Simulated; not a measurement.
# BC (doublet): correlated methods under varied settings at distance B1–C2 = 2.397 Å

What do other methods and options give for BC (doublet) at this geometry, and how long do they take?

Program: an electronic-structure code, Gaussian basis. Level of theory: the settings change from run to run. These are calculated values, not measurements.

29 further runs of the same task are left out: 3 for a known fault of the program, 19 that didn't finish, 7 set aside as unsound or not needed.

**1. The geometry**

The geometry derives from a PBE0/def2-TZVP stationary point (not a proven minimum). One bond is set to the value named and the two fragments are kept rigid.

2 atoms, charge 0, spin multiplicity 2.

Atoms are counted from 1 here; the program's logs count them from 0.

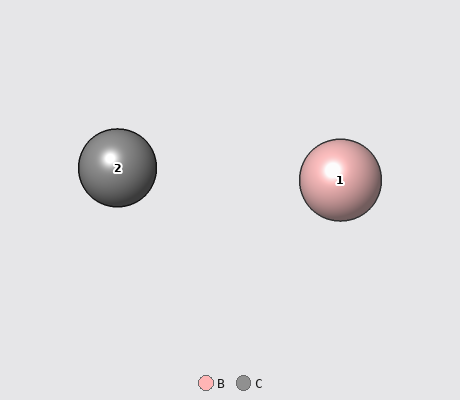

The geometry (boron pink, carbon grey); atoms are numbered from 1 in the order of the file.

Geometry (Å):

```
B     0.0000    0.0000    0.0000
C     0.0000    0.0000    2.3970
```

**2. NEVPT2(3,8)/def2-SVPD**

Input file in.yaml:

```yaml
crystal:
  periodic: [false, false, false]
  atoms:
    - {symbol: B, position_ang: [0.000000, 0.000000, 0.000000]}
    - {symbol: C, position_ang: [0.000000, 0.000000, 2.397000]}
basis:
  gaussian: {orbitals: def2-SVPD}
magnetization: {spin_polarized: false, initial_magnetization: 1}
correlation: {method: sc_nevpt2, electrons: outside_noble_gas, active_space: {window: {electrons: 3, orbitals: 8}}}
```

Run with:

```
$ dft run in.yaml --threads 1 --pin off --events-out ev --progress --plain --max-ram 2393MiB
```

What it wrote:

```text
Functional definition: HF
  name "HF"
  cite "Fock, Z. Phys. 61, 126 (1930) doi:10.1007/BF01340294"
  parent pbe
  exchange = exact_x
  correlation = 0
401 factors; integrals over basis functions are off by at most 4.1e-4 eV
mean field evaluation 1: about -1689.5325 eV, gradient 7.4e0 eV
mean field evaluation 2: about -1689.5335 eV, gradient 7.4e0 eV
mean field evaluation 4: about -1690.2128 eV, gradient 1.8e0 eV
mean field evaluation 8: about -1690.2481 eV, gradient 6.3e-4 eV
mean field evaluation 16: about -1689.0390 eV, gradient 3.1e0 eV
mean field evaluation 32: about -1688.6093 eV, gradient 9.4e-5 eV
mean field evaluation 64: about -1688.6278 eV, gradient 5.5e-1 eV
mean field evaluation 96: about -1686.7285 eV, gradient 6.8e0 eV
mean field evaluation 128: about -1688.3571 eV, gradient 1.3e0 eV
mean field -1690.24806054 eV, -62.1154705336 hartree, gradient 1.8e-6 eV, S^2 0.750000; 13 other end points of the search recorded, 0 dependent functions left out
reference -1690.24806054 eV, -62.1154705336 hartree; 6, 5 occupied and 34, 35 virtual orbitals, 401 factors
state -1691.82943627 eV, -62.1735850197 hartree
state -1691.82943627 eV, -62.1735850197 hartree; corrected -1694.48099032 eV, -62.2710278338 hartree
Total energy: -1694.48099032 eV, -62.2710278338 hartree
```

Run time: 3.7 s. Hardware: 1 thread of Arm Neoverse V2, shared host.

From the report: 112 determinants; active occupations 1.84, 0.99, 0.15, 0.01, 0.01, 0.00, 0.00, 0.00.

**3. CASSCF(5,6)/def2-SVPD**

in.yaml, as its differences from that of step 2:

```diff
@@ -8,2 +8,3 @@
 magnetization: {spin_polarized: false, initial_magnetization: 1}
-correlation: {method: sc_nevpt2, electrons: outside_noble_gas, active_space: {window: {electrons: 3, orbitals: 8}}}
+correlation: {active_space: {window: {electrons: 5, orbitals: 6}}}
+output: {forces: true}
```

Launched as before.

What it wrote, cut to the lines that bear on the results:

```text
Functional definition: HF
  name "HF"
  cite "Fock, Z. Phys. 61, 126 (1930) doi:10.1007/BF01340294"
  parent pbe
[...]
401 factors; integrals over basis functions are off by at most 4.1e-4 eV
[...]
mean field -1690.24806054 eV, -62.1154705336 hartree, gradient 1.8e-6 eV, S^2 0.750000; 13 other end points of the search recorded, 0 dependent functions left out
reference -1690.24806054 eV, -62.1154705336 hartree; 6, 5 occupied and 34, 35 virtual orbitals, 401 factors
state -1692.55264232 eV, -62.2001623519 hartree
[...]
Total energy: -1692.55264232 eV, -62.2001623519 hartree
Atom 0 at     0.000000     0.000000     0.000000 Å, force    -0.000000     0.000000     1.701020 eV/Å
Atom 1 at     0.000000     0.000000     2.397000 Å, force     0.000000    -0.000000    -1.701020 eV/Å
Dipole moment:     0.000000     0.000000    -0.181718 e Å
```

Wall time 2.5 s (1 thread of Arm Neoverse V2, shared host).

From the report: 300 determinants; active occupations 1.89, 1.81, 0.99, 0.17, 0.07, 0.07.

**4. CCSD(T) on UHF/def2-TZVP**

Input file in.yaml:

```yaml
crystal:
  periodic: [false, false, false]
  atoms:
    - {symbol: B, position_ang: [0.000000, 0.000000, 0.000000]}
    - {symbol: C, position_ang: [0.000000, 0.000000, 2.397000]}
basis:
  gaussian: {orbitals: def2-TZVP, fitting: {mean_field: def2-universal-jkfit}}
magnetization: {spin_polarized: true, initial_magnetization: 1}
correlation: {method: ccsd_t, electrons: valence}
```

Same command.

What it wrote, cut to the lines that bear on the results:

```text
Functional definition: HF
  name "HF"
  cite "Fock, Z. Phys. 61, 126 (1930) doi:10.1007/BF01340294"
  parent pbe
[...]
150 factors; integrals over basis functions are off by at most 3.3e-1 eV
[...]
mean field -1693.56454348 eV, -62.2373490337 hartree, gradient 2.5e-6 eV, S^2 1.838612; 38 other end points of the search recorded, 0 dependent functions left out
determinant -1693.56454348 eV, -62.2373490337 hartree, with singles and doubles -1698.19274250 eV, -62.4074322105 hartree
determinant -1693.26334522 eV, -62.2262802016 hartree, with singles and doubles -1697.80921344 eV, -62.3933377773 hartree
determinant -1693.19194290 eV, -62.2236562148 hartree, with singles and doubles -1697.59427589 eV, -62.3854389681 hartree
determinant -1693.14392505 eV, -62.2218915913 hartree, with singles and doubles -1697.59820085 eV, -62.3855832078 hartree
[...]
determinant -1692.61460223 eV, -62.2024393365 hartree, with singles and doubles -1698.01455493 eV, -62.4008839381 hartree
determinant -1692.58356597 eV, -62.2012987751 hartree, with singles and doubles -1697.98726285 eV, -62.3998809728 hartree
determinant -1692.48456331 eV, -62.1976604944 hartree, with singles and doubles -1697.83995374 eV, -62.3944674627 hartree
determinant -1692.43725062 eV, -62.1959217851 hartree, with singles and doubles -1698.09644459 eV, -62.4038933276 hartree
2 core orbitals not correlated: weight in the atoms' cores, before any rotation towards them, 1.000 or more for the frozen orbitals, at most 0.000 for the correlated occupied ones
reference -1692.43725062 eV, -62.1959217851 hartree; 4, 3 occupied and 56, 57 virtual orbitals, 150 factors
second order -4.27621079 eV of doubles, -0.00000000 eV of singles
cycle   1  -5.65919790 eV  change   -3.9e-6 eV  update   5.3e-6
cycle   2  -5.65920091 eV  change   -3.0e-6 eV  update   4.2e-6
perturbative correction -0.28888081 eV, -0.0106161738 hartree
Total energy: -1698.38533233 eV, -62.4145097563 hartree
```

It took 19 s on 1 thread of Arm Neoverse V2, shared host.

From the report: ⟨S²⟩ of the determinant 0.777 (pure doublet: 0.75); correlation -5.9481 eV; T1 0.048; largest double amplitude 0.16.

**5. HF/cc-pVDZ**

Input file in.yaml:

```yaml
crystal:
  periodic: [false, false, false]
  atoms:
    - {symbol: B, position_ang: [0.000000, 0.000000, 0.000000]}
    - {symbol: C, position_ang: [0.000000, 0.000000, 2.397000]}
basis:
  gaussian: {orbitals: cc-pVDZ}
magnetization: {spin_polarized: false, initial_magnetization: 1}
hamiltonian: {xc: hf}
output: {orbitals: {seedname: orbitals}}
```

Same command.

What it wrote:

```text
Functional definition: HF
  name "HF"
  cite "Fock, Z. Phys. 61, 126 (1930) doi:10.1007/BF01340294"
  parent pbe
  exchange = exact_x
  correlation = 0
266 factors; integrals over basis functions are off by at most 1.1e-3 eV
mean field evaluation 1: about -1691.4447 eV, gradient 7.3e0 eV
mean field evaluation 2: about -1691.4450 eV, gradient 7.3e0 eV
mean field evaluation 4: about -1692.0720 eV, gradient 1.7e0 eV
mean field evaluation 8: about -1692.1052 eV, gradient 4.2e-4 eV
mean field evaluation 16: about -1691.7689 eV, gradient 1.6e0 eV
mean field evaluation 32: about -1690.5129 eV, gradient 2.4e0 eV
mean field evaluation 64: about -1689.0643 eV, gradient 5.2e0 eV
mean field evaluation 96: about -1690.0137 eV, gradient 1.3e0 eV
mean field evaluation 128: about -1690.5198 eV, gradient 5.3e-1 eV
mean field -1692.10520041 eV, -62.1837191650 hartree, gradient 2.2e-5 eV, S^2 0.750000; 3 other end points of the search recorded, 0 dependent functions left out
reference -1692.10520041 eV, -62.1837191650 hartree; 6, 5 occupied and 22, 23 virtual orbitals, 266 factors
Total energy: -1692.10520041 eV, -62.1837191650 hartree
```

Run time: 0.21 s. Hardware: 1 thread of Arm Neoverse V2, shared host.

**6. The runs in one table**

Where basis and cores are those of an earlier FCI/cc-pVDZ run (-1697.5087 eV), and the state is the same kind, the miss against it is given.

```csv
level,correlated,functions,energy (eV),from FCI (meV),time
"NEVPT2(3,8)/def2-SVPD",outside noble gas,40,-1694.4810,,3.7 s
"CASSCF(5,6)/def2-SVPD",,40,-1692.5526,,2.5 s
CCSD(T) on UHF/def2-TZVP,valence,62,-1698.3853,,19 s
HF/cc-pVDZ,,28,-1692.1052,5403.5,0.21 s
```

**7. Summary of results**

```
quantity                           value
    runs                               4
quickest              HF/cc-pVDZ, 0.21 s
 slowest  CCSD(T) on UHF/def2-TZVP, 19 s
```

In words: Total energies in different bases, with other cores or another treatment of relativity can't be set against each other. CCSD(T) on UHF/def2-TZVP took 88 times as long as HF/cc-pVDZ; the jobs differ in more than the method. Hartree-Fock, CASSCF and CASCI lack dynamic correlation by design.
